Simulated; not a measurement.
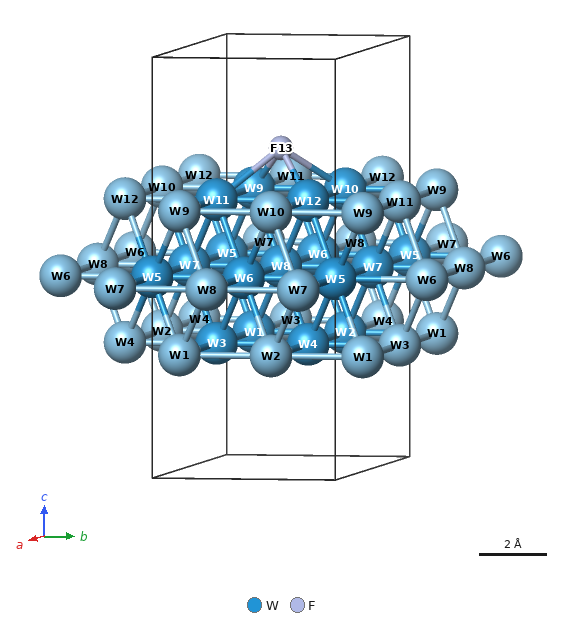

The starting structure (ball-and-stick view of the cell of the calculation, with the vacuum cut short, seen slightly off an axis; neighbours outside the cell are drawn fainter; atoms are numbered from 1 in the order of the input). An atom can appear more than once, as a periodic image.

# W12F: geometry relaxation (part 1 of 2)

W12F (slab, 13 atoms in the cell), computed with DFT PBE, scalar-relativistic, plane waves, PAW, PAW set soft_1, no spin polarisation.

The structure derives from an entry of the Crystallography Open Database. The input holds or restrains some coordinates. Forces given for the steps count only the free coordinates. Figures and captions count atoms from 1; the log counts them from 0 in places.

Input
```yaml
crystal:
  lattice:
    - [5.5143287168, 0.0, 0.0]
    - [-1.8381095723, 5.1989589724, 0.0]
    - [0.0, 0.0, 19.856216094]
  atoms:
    - { symbol: W, position: [0.25, 0.25, 0.2014482508] }
    - { symbol: W, position: [0.25, 0.75, 0.2014482508] }
    - { symbol: W, position: [0.75, 0.25, 0.2014482508] }
    - { symbol: W, position: [0.75, 0.75, 0.2014482508] }
    - { symbol: W, position: [0.0, 0.0, 0.3111437106] }
    - { symbol: W, position: [0.0, 0.5, 0.3111437106] }
    - { symbol: W, position: [0.5, 0.0, 0.3111437106] }
    - { symbol: W, position: [0.5, 0.5, 0.3111437106] }
    - { symbol: W, position: [0.25, 0.25, 0.4208362789] }
    - { symbol: W, position: [0.25, 0.75, 0.4208362789] }
    - { symbol: W, position: [0.75, 0.25, 0.4208362789] }
    - { symbol: W, position: [0.75, 0.75, 0.4208362789] }
    - { symbol: F, position: [0.5, 0.5, 0.491399966] }
basis:
  ecutwfc: 420
kpoints:
  mp_grid: { grid: [5, 5, 1] }
hamiltonian:
  xc: pbe
  pseudopotentials: { kind: paw, paw: { folder: soft_1 } }
scf:
  occupations: { method: gaussian, width: 0.1 }
output:
  forces: true
  eigenvalues: true
  write_density: true
  write_potential: true
  elf: true
  volumetric_format: npy
relax:
  adjacent_minimum: "off"
  f_tol: 0.025
  max_steps: 16
  constraints:
    - { sites: [0, 1, 2, 3, 4, 5, 6, 7, 8, 9, 10, 11] }
    - { sites: [12], fix: xy }
efield:
  axis: 3
  dipole_correction: true
  ramp_width: 0.04
```

Command:
```bash
dft run input.yaml --threads 4 --pin off --max-ram 12288MiB --backend cpu --events-out ev --progress --plain --runs-dir out
```

The program's output
```
Engine: dft, x86_64-unknown-linux-gnu
Pseudopotentials: kind: paw
Pseudopotential: W, paw, valence charge 14, recommended cutoff 420 eV (normal), [file]
Pseudopotential: F, paw, valence charge 7, recommended cutoff 420 eV (normal), [file]
Functional definition: PBE
  parameter kappa = 0.804
  parameter beta = 0.06672455060314922
  exchange = pbe_x(kappa = kappa, mu = beta*pi^2/3)
  correlation = pbe_c(beta = beta)
Crystal: 13 atoms, lattice volume = 569.253 Å³
Basis set: ecut = 420 eV, 11115 PW (Γ), exchange–correlation on 80×80×270 points (8 copies of the dense FFT grid, shifted against one another)
Bands: 105, of which v1, the nominal top of the filled ones, is band 88 counted from 1 (87 counted from 0)
Symmetry: 4 space group operations
Space group: Cmm2 (ITA 35), of the structure as read, at distance tolerance 8.3e-5 Å
k-points: 9 of 25
Non-local potential: W, projectors of the file, l = 0: 3, l = 1: 2, l = 2: 2, l = 3: 1
Non-local potential: F, projectors of the file, l = 0: 2, l = 1: 2, l = 2: 1
PAW form: soft (Blöchl's): semilocal exchange-correlation on the pseudo side does not see the compensation charge
PAW one-centre angular grid: W, 590 points (default); XC on 64 Gauss nodes
PAW one-centre angular grid: F, 110 points (default); XC on 64 Gauss nodes
Initial density: superposition of atomic densities (neutral atoms: chi_scale 0, normalization atom)
Initial wavefunctions: pseudopotential atomic-orbital guess
Functional: x = pbe(κ = 0.804, μ = 0.2195149727645171), c = pbe(β = 0.06672455060314922)
SCF iter   1: F=—  HF=-125433.772154 eV  |F-HF|=—  |Δ(HF+E_count)|=         —  Δρ=4.36e-2  dr2=3.98e1  ethr=3.10e-3  p=0.000 e·Å  D=1.44e-7 V/Å  ΔV_dip=-0.00 eV  dr2_dipole=1.25e0  V_vac-E_F(+/−)=6.85/6.85 eV  ⟨swp⟩=9.4  Hψ=4606  notcnv=0
efield: sawtooth ramp at fractional position 0.8264 (placed from the atoms, in the widest stretch of the axis that holds none; the zero of the levels goes with the place), width 0.0400; the density the first Hamiltonian is built on has a dipole p = 0.000 e·Å; the dipole correction subtracts the counter field D = 1.44e-7 V/Å, which shifts the + side's vacuum level by -0.00 eV against the − side's; the planar-averaged density in the ramp window peaks in size at 2.6e-7 e/Å³
preconditioner: auto → LDOS  [metal: Δε(μ)=0.002 eV  Ē_g=5.122 eV  σ=0.100 eV  W_gap=0.01  n_scr=94 (ndim 8)  ℏωp=13.7 eV  f_vac=0.558  D(μ)=14.33/eV (n_scr^D=88)  β→1.0]
SCF iter   2: F=—  HF=-125428.727263 eV  |F-HF|=—  |Δ(HF+E_count)|=    5.04e0  Δρ=2.70e-2  dr2=8.09e0  ethr=3.10e-3  p=0.072 e·Å  D=2.30e-2 V/Å  ΔV_dip=-0.46 eV  dr2_dipole=2.54e-1  V_vac-E_F(+/−)=4.54/4.99 eV  ⟨swp⟩=4.1  Hψ=2387  notcnv=0  defer=79
SCF iter   3: F=—  HF=-125427.694677 eV  |F-HF|=—  |Δ(HF+E_count)|=    1.03e0  Δρ=6.30e-3  dr2=7.69e-1  ethr=3.10e-3  p=0.069 e·Å  D=2.18e-2 V/Å  ΔV_dip=-0.43 eV  dr2_dipole=6.41e-3  V_vac-E_F(+/−)=4.92/5.35 eV  ⟨swp⟩=3.0  Hψ=1824  notcnv=0  defer=70
SCF iter   4: F=—  HF=-125427.583513 eV  |F-HF|=—  |Δ(HF+E_count)|=   1.11e-1  Δρ=1.87e-3  dr2=3.95e-2  ethr=4.39e-4  p=0.062 e·Å  D=1.96e-2 V/Å  ΔV_dip=-0.39 eV  dr2_dipole=2.55e-3  V_vac-E_F(+/−)=4.65/5.04 eV  ⟨swp⟩=3.7  Hψ=1913  notcnv=0  defer=70
SCF iter   5: F=—  HF=-125427.581705 eV  |F-HF|=—  |Δ(HF+E_count)|=   1.81e-3  Δρ=8.17e-4  dr2=6.32e-3  ethr=2.26e-5  p=0.066 e·Å  D=2.11e-2 V/Å  ΔV_dip=-0.42 eV  dr2_dipole=6.86e-5  V_vac-E_F(+/−)=4.53/4.94 eV  ⟨swp⟩=2.7  Hψ=1644  notcnv=0  defer=68
SCF iter   6: F=—  HF=-125427.582338 eV  |F-HF|=—  |Δ(HF+E_count)|=   6.33e-4  Δρ=3.29e-4  dr2=1.34e-3  ethr=3.61e-6  p=0.062 e·Å  D=1.98e-2 V/Å  ΔV_dip=-0.39 eV  dr2_dipole=1.59e-6  V_vac-E_F(+/−)=4.50/4.90 eV  ⟨swp⟩=2.7  Hψ=1751  notcnv=0  defer=68
SCF iter   7: F=—  HF=-125427.582400 eV  |F-HF|=—  |Δ(HF+E_count)|=   6.20e-5  Δρ=1.40e-4  dr2=1.46e-4  ethr=7.67e-7  p=0.062 e·Å  D=1.97e-2 V/Å  ΔV_dip=-0.39 eV  dr2_dipole=1.51e-6  V_vac-E_F(+/−)=4.49/4.88 eV  ⟨swp⟩=2.7  Hψ=1458  notcnv=0  defer=68
SCF iter   8: F=—  HF=-125427.582472 eV  |F-HF|=—  |Δ(HF+E_count)|=   7.15e-5  Δρ=4.64e-5  dr2=1.75e-5  ethr=8.36e-8  p=0.061 e·Å  D=1.95e-2 V/Å  ΔV_dip=-0.39 eV  dr2_dipole=7.08e-9  V_vac-E_F(+/−)=4.48/4.87 eV  ⟨swp⟩=2.4  Hψ=1422  notcnv=0  defer=68
SCF iter   9: F=-125427.582483 eV  HF=-125427.582481 eV  |F-HF|=1.74e-6  |Δ(HF+E_count)|=   9.41e-6  Δρ=1.87e-5  dr2=2.08e-6  ethr=8.93e-9  p=0.061 e·Å  D=1.94e-2 V/Å  ΔV_dip=-0.39 eV  dr2_dipole=1.32e-12  V_vac-E_F(+/−)=4.48/4.87 eV  ⟨swp⟩=25.4  Hψ=10121  notcnv=0
SCF 1 converged in 9 iterations: F = -125427.582483 eV  dr2 = 2.08e-6
  greatest PAW one-centre occupation: 0.999 electrons in one spin orbital (limit 2), on the W atom at site 7 (counted from 0), in its partial waves of l = 0
relax step   1: F+E_penalty+E_count = -125427.58248278 eV  Δ(F+E_penalty+E_count) = +0.000e0 eV  max|allowed force component| = 1.397e0 eV/Å  Δτ_max = 0.0000 Å  (9 SCF iters, dr2 threshold 1.56e-5 eV, accepted)
Initial density: handed on by an earlier stage of this run
Initial wavefunctions: those handed on with the density
iter 1 solved again at ethr=1.74e-4 eV; its pass at ethr=3.10e-3 eV (dr2=3.04e-1 eV) is discarded
SCF iter   1: F=—  HF=-125427.703255 eV  |F-HF|=—  |Δ(HF+E_count)|=         —  Δρ=3.25e-3  dr2=3.15e-1  ethr=1.74e-4  p=0.061 e·Å  D=1.94e-2 V/Å  ΔV_dip=-0.39 eV  dr2_dipole=1.24e-1  V_vac-E_F(+/−)=4.52/4.90 eV  ⟨swp⟩=2.0  Hψ=2921  notcnv=0  defer=70
efield: sawtooth ramp at fractional position 0.8264 (handed on by an earlier solve), width 0.0400; the density the first Hamiltonian is built on has a dipole p = 0.061 e·Å; the dipole correction subtracts the counter field D = 1.94e-2 V/Å, which shifts the + side's vacuum level by -0.39 eV against the − side's; the planar-averaged density in the ramp window peaks in size at 2.0e-6 e/Å³
preconditioner: auto → LDOS  [metal: Δε(μ)=0.025 eV  Ē_g=4.704 eV  σ=0.100 eV  W_gap=0.14  n_scr=94 (ndim 8)  ℏωp=13.7 eV  f_vac=0.565  D(μ)=14.34/eV (n_scr^D=88)  β→1.0]
SCF iter   2: F=—  HF=-125427.683274 eV  |F-HF|=—  |Δ(HF+E_count)|=   2.00e-2  Δρ=2.03e-3  dr2=2.06e-2  ethr=1.74e-4  p=0.029 e·Å  D=9.16e-3 V/Å  ΔV_dip=-0.18 eV  dr2_dipole=1.53e-3  V_vac-E_F(+/−)=4.70/4.88 eV  ⟨swp⟩=2.0  Hψ=1278  notcnv=0  defer=70
SCF iter   3: F=—  HF=-125427.682286 eV  |F-HF|=—  |Δ(HF+E_count)|=   9.89e-4  Δρ=7.19e-4  dr2=7.72e-3  ethr=1.18e-5  p=0.037 e·Å  D=1.17e-2 V/Å  ΔV_dip=-0.23 eV  dr2_dipole=9.03e-4  V_vac-E_F(+/−)=4.65/4.88 eV  ⟨swp⟩=3.1  Hψ=1743  notcnv=0  defer=73
SCF iter   4: F=—  HF=-125427.681400 eV  |F-HF|=—  |Δ(HF+E_count)|=   8.86e-4  Δρ=3.26e-4  dr2=6.74e-4  ethr=4.41e-6  p=0.033 e·Å  D=1.06e-2 V/Å  ΔV_dip=-0.21 eV  dr2_dipole=1.96e-5  V_vac-E_F(+/−)=4.67/4.88 eV  ⟨swp⟩=2.4  Hψ=1500  notcnv=0  defer=73
SCF iter   5: F=—  HF=-125427.681493 eV  |F-HF|=—  |Δ(HF+E_count)|=   9.27e-5  Δρ=1.25e-4  dr2=1.62e-4  ethr=3.85e-7  p=0.033 e·Å  D=1.04e-2 V/Å  ΔV_dip=-0.21 eV  dr2_dipole=5.83e-6  V_vac-E_F(+/−)=4.67/4.88 eV  ⟨swp⟩=2.8  Hψ=1552  notcnv=0  defer=73
SCF iter   6: F=-125427.681538 eV  HF=-125427.681547 eV  |F-HF|=9.35e-6  |Δ(HF+E_count)|=   5.44e-5  Δρ=4.48e-5  dr2=1.77e-5  ethr=5.71e-8  p=0.033 e·Å  D=1.04e-2 V/Å  ΔV_dip=-0.21 eV  dr2_dipole=8.71e-7  V_vac-E_F(+/−)=4.68/4.88 eV  ⟨swp⟩=21.3  Hψ=10498  notcnv=0
SCF 2 converged in 6 iterations: F = -125427.681538 eV  dr2 = 1.77e-5
relax step   2: F+E_penalty+E_count = -125427.68153784 eV  Δ(F+E_penalty+E_count) = -9.906e-2 eV  max|allowed force component| = 4.622e-1 eV/Å  Δτ_max = 0.1092 Å  (6 SCF iters, dr2 threshold 1.00e-4 eV, accepted)
SCF iter   1: F=—  HF=-125427.704429 eV  |F-HF|=—  |Δ(HF+E_count)|=         —  Δρ=1.89e-3  dr2=1.15e-1  ethr=5.75e-4  p=0.033 e·Å  D=1.04e-2 V/Å  ΔV_dip=-0.21 eV  dr2_dipole=4.59e-2  V_vac-E_F(+/−)=4.70/4.90 eV  ⟨swp⟩=2.0  Hψ=1581  notcnv=0  defer=56
efield: sawtooth ramp at fractional position 0.8264 (handed on by an earlier solve), width 0.0400; the density the first Hamiltonian is built on has a dipole p = 0.033 e·Å; the dipole correction subtracts the counter field D = 1.04e-2 V/Å, which shifts the + side's vacuum level by -0.21 eV against the − side's; the planar-averaged density in the ramp window peaks in size at 1.9e-6 e/Å³
preconditioner: auto → LDOS  [metal: Δε(μ)=0.029 eV  Ē_g=4.667 eV  σ=0.100 eV  W_gap=0.16  n_scr=94 (ndim 8)  ℏωp=13.7 eV  f_vac=0.565  D(μ)=14.46/eV (n_scr^D=88)  β→1.0]
SCF iter   2: F=—  HF=-125427.696853 eV  |F-HF|=—  |Δ(HF+E_count)|=   7.58e-3  Δρ=1.19e-3  dr2=7.56e-3  ethr=6.59e-5  p=0.013 e·Å  D=4.10e-3 V/Å  ΔV_dip=-0.08 eV  dr2_dipole=8.01e-4  V_vac-E_F(+/−)=4.81/4.89 eV  ⟨swp⟩=2.0  Hψ=1299  notcnv=0  defer=57
SCF iter   3: F=—  HF=-125427.696825 eV  |F-HF|=—  |Δ(HF+E_count)|=   2.83e-5  Δρ=4.03e-4  dr2=2.47e-3  ethr=4.32e-6  p=0.017 e·Å  D=5.31e-3 V/Å  ΔV_dip=-0.11 eV  dr2_dipole=2.46e-4  V_vac-E_F(+/−)=4.78/4.89 eV  ⟨swp⟩=3.1  Hψ=1684  notcnv=0  defer=57
SCF iter   4: F=—  HF=-125427.696607 eV  |F-HF|=—  |Δ(HF+E_count)|=   2.18e-4  Δρ=1.86e-4  dr2=2.35e-4  ethr=1.41e-6  p=0.014 e·Å  D=4.49e-3 V/Å  ΔV_dip=-0.09 eV  dr2_dipole=1.75e-6  V_vac-E_F(+/−)=4.80/4.89 eV  ⟨swp⟩=2.2  Hψ=1342  notcnv=0  defer=57
SCF iter   5: F=—  HF=-125427.696677 eV  |F-HF|=—  |Δ(HF+E_count)|=   6.95e-5  Δρ=8.05e-5  dr2=6.65e-5  ethr=1.34e-7  p=0.014 e·Å  D=4.32e-3 V/Å  ΔV_dip=-0.09 eV  dr2_dipole=2.60e-6  V_vac-E_F(+/−)=4.80/4.89 eV  ⟨swp⟩=2.7  Hψ=1393  notcnv=0  defer=57
SCF iter   6: F=-125427.696690 eV  HF=-125427.696693 eV  |F-HF|=2.69e-6  |Δ(HF+E_count)|=   1.59e-5  Δρ=2.48e-5  dr2=4.96e-6  ethr=7.63e-9  p=0.013 e·Å  D=4.28e-3 V/Å  ΔV_dip=-0.09 eV  dr2_dipole=2.05e-7  V_vac-E_F(+/−)=4.80/4.89 eV  ⟨swp⟩=19.9  Hψ=10059  notcnv=0
SCF 3 converged in 6 iterations: F = -125427.696690 eV  dr2 = 4.96e-6
relax step   3: F+E_penalty+E_count = -125427.69668983 eV  Δ(F+E_penalty+E_count) = -1.515e-2 eV  max|allowed force component| = 4.248e-2 eV/Å  Δτ_max = 0.0617 Å  (6 SCF iters, dr2 threshold 1.34e-5 eV, accepted)
SCF iter   1: F=—  HF=-125427.696738 eV  |F-HF|=—  |Δ(HF+E_count)|=         —  Δρ=2.18e-4  dr2=1.47e-3  ethr=8.41e-6  p=0.013 e·Å  D=4.28e-3 V/Å  ΔV_dip=-0.09 eV  dr2_dipole=5.87e-4  V_vac-E_F(+/−)=4.80/4.89 eV  ⟨swp⟩=2.0  Hψ=1269  notcnv=0
efield: sawtooth ramp at fractional position 0.8264 (handed on by an earlier solve), width 0.0400; the density the first Hamiltonian is built on has a dipole p = 0.013 e·Å; the dipole correction subtracts the counter field D = 4.28e-3 V/Å, which shifts the + side's vacuum level by -0.09 eV against the − side's; the planar-averaged density in the ramp window peaks in size at 2.0e-6 e/Å³
preconditioner: auto → LDOS  [metal: Δε(μ)=0.018 eV  Ē_g=4.657 eV  σ=0.100 eV  W_gap=0.10  n_scr=94 (ndim 8)  ℏωp=13.7 eV  f_vac=0.566  D(μ)=14.38/eV (n_scr^D=88)  β→1.0]
SCF iter   2: F=—  HF=-125427.696621 eV  |F-HF|=—  |Δ(HF+E_count)|=   1.17e-4  Δρ=1.40e-4  dr2=9.94e-5  ethr=8.41e-7  p=0.011 e·Å  D=3.52e-3 V/Å  ΔV_dip=-0.07 eV  dr2_dipole=8.33e-6  V_vac-E_F(+/−)=4.82/4.89 eV  ⟨swp⟩=2.0  Hψ=1339  notcnv=0
SCF iter   3: F=—  HF=-125427.696829 eV  |F-HF|=—  |Δ(HF+E_count)|=   2.09e-4  Δρ=4.73e-5  dr2=3.31e-5  ethr=5.68e-8  p=0.012 e·Å  D=3.66e-3 V/Å  ΔV_dip=-0.07 eV  dr2_dipole=3.47e-6  V_vac-E_F(+/−)=4.82/4.89 eV  ⟨swp⟩=3.6  Hψ=1831  notcnv=0
SCF iter   4: F=—  HF=-125427.696832 eV  |F-HF|=—  |Δ(HF+E_count)|=   3.24e-6  Δρ=2.34e-5  dr2=4.00e-6  ethr=1.89e-8  p=0.011 e·Å  D=3.57e-3 V/Å  ΔV_dip=-0.07 eV  dr2_dipole=2.90e-9  V_vac-E_F(+/−)=4.82/4.89 eV  ⟨swp⟩=2.0  Hψ=1276  notcnv=0
SCF iter   5: F=—  HF=-125427.696836 eV  |F-HF|=—  |Δ(HF+E_count)|=   3.60e-6  Δρ=1.01e-5  dr2=8.98e-7  ethr=2.29e-9  p=0.011 e·Å  D=3.54e-3 V/Å  ΔV_dip=-0.07 eV  dr2_dipole=5.12e-8  V_vac-E_F(+/−)=4.82/4.89 eV  ⟨swp⟩=2.6  Hψ=1468  notcnv=0
SCF iter   6: F=-125427.696837 eV  HF=-125427.696837 eV  |F-HF|=1.91e-8  |Δ(HF+E_count)|=   7.42e-7  Δρ=2.53e-6  dr2=6.26e-8  ethr=5.71e-11  p=0.011 e·Å  D=3.54e-3 V/Å  ΔV_dip=-0.07 eV  dr2_dipole=2.27e-9  V_vac-E_F(+/−)=4.82/4.89 eV  ⟨swp⟩=15.1  Hψ=8528  notcnv=0
SCF 4 converged in 6 iterations: F = -125427.696837 eV  dr2 = 6.26e-8
relax step   4: F+E_penalty+E_count = -125427.69683679 eV  Δ(F+E_penalty+E_count) = -1.470e-4 eV  max|allowed force component| = 7.451e-4 eV/Å  Δτ_max = 0.0070 Å  (6 SCF iters, accepted)
```

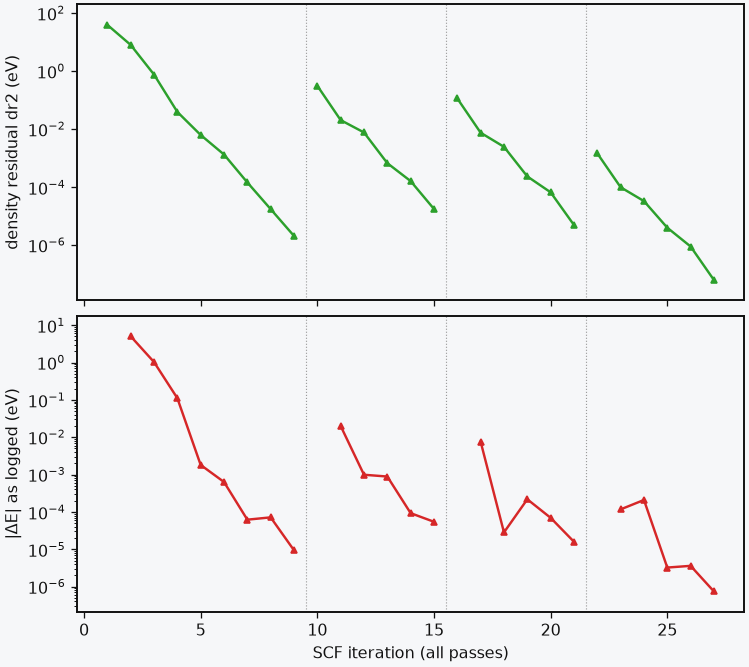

Convergence of the self-consistent field: density residual dr2 and size of the energy change against the SCF iteration. The dotted lines part the SCF passes of the relaxation: geometry steps, rejected trials and re-solves on a re-selected basis. The passes take 9, 6, 6 and 6 iterations.

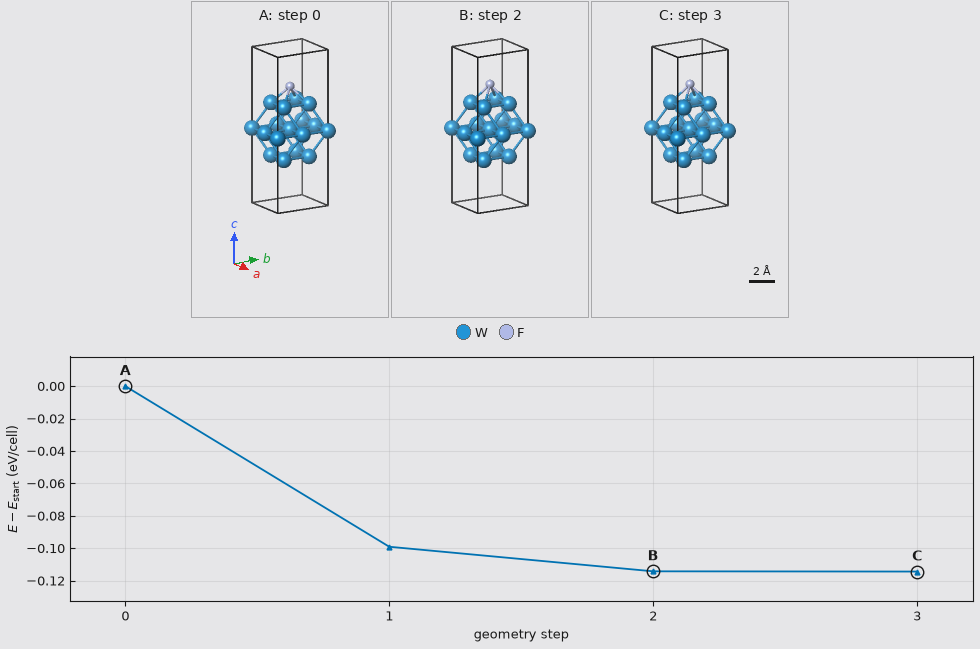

Frames of the restrained relaxation (ball-and-stick view of the cell of the calculation, with the vacuum cut short, seen slightly off an axis) above the curves, on which the letters mark them (the first geometry is step 0 here and step 1 in the log).

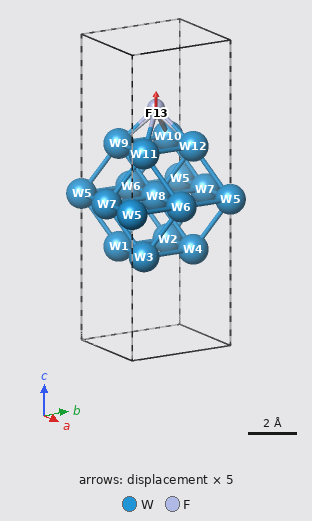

Start (faint) and end (solid) with the displacements as red arrows, magnified 5 times (ball-and-stick view of the cell of the calculation, with the vacuum cut short, seen slightly off an axis). Over 3 geometry steps the energy falls by 0.114 eV per cell of the calculation. Largest force component: 1.4 eV/Å at the start, 0.00075 eV/Å at the end. F13 moves most: 0.18 Å. W stays in place. The cell doesn't change. Distances before and after: W12–F13 2.121 → 2.242 Å, W10–F13 2.652 → 2.750 Å. Among the angles that change: W9–F13–W12 97.3° → 90.5°, W10–F13–W11 116.2° → 109.9°, W9–F13–W10 69.6° → 66.1°. (Atoms are counted from 1 in the order of the input.)

The PBE relaxation behind this (13 atoms in its input) took 31 s of wall time on 4 threads of Intel Xeon 6975P-C (Granite Rapids), with a peak memory of 1.6 GiB. The host was shared, so the time is rough. The program was a development build.
